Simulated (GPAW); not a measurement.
# Momentum dependence of losses in SnTe

SnTe in the cubic space group Fm3̄m, with a = 6.302 Å. GPAW computed the loss function with PBE in the random-phase approximation, with local fields, on 10 × 10 × 10 k-points and with Lorentzian lines of 0.20 eV full width. Each curve belongs to one momentum that the fast electron hands over, and is widened by a Gaussian of 0.8 eV, much as a spectrometer would do.

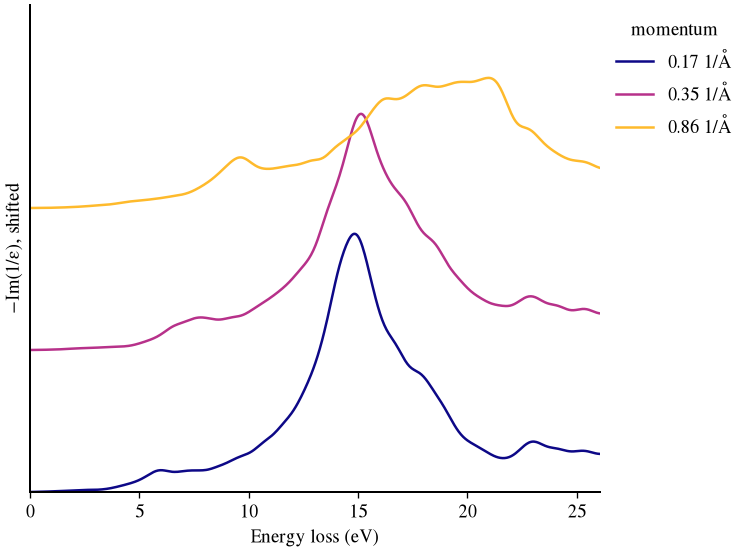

```
momentum (1/Å)  highest point (eV)  its height
          0.17                14.9        3.06
          0.35                15.2        2.80
          0.86                21.0        1.54
```

The highest point moves up with momentum, from 14.9 to 21.0 eV. Such a step can come from weight that passes from one maximum to another, rather than from one excitation that shifts. The momentum points along a body diagonal of the cube.

Small ripples in the curves can come from the mesh.

Wall times in the study that this comes from, which may hold more runs than are used here (GPAW, PBE, SnTe, 2 atoms, cutoff 500 eV), all on 1 thread of Arm Neoverse V2, shared host:

| run | k-mesh | local-field cutoff | wall time |
| --- | --- | --- | --- |
| SCF | 6×6×6 | – | 6 s |
| states at fixed density | 10×10×10 | – | 80 s |
| loss spectrum | 10×10×10 | 60 eV | 54 s |

Each time is that of one step. Some steps read the files of earlier runs, which need not all be listed here.
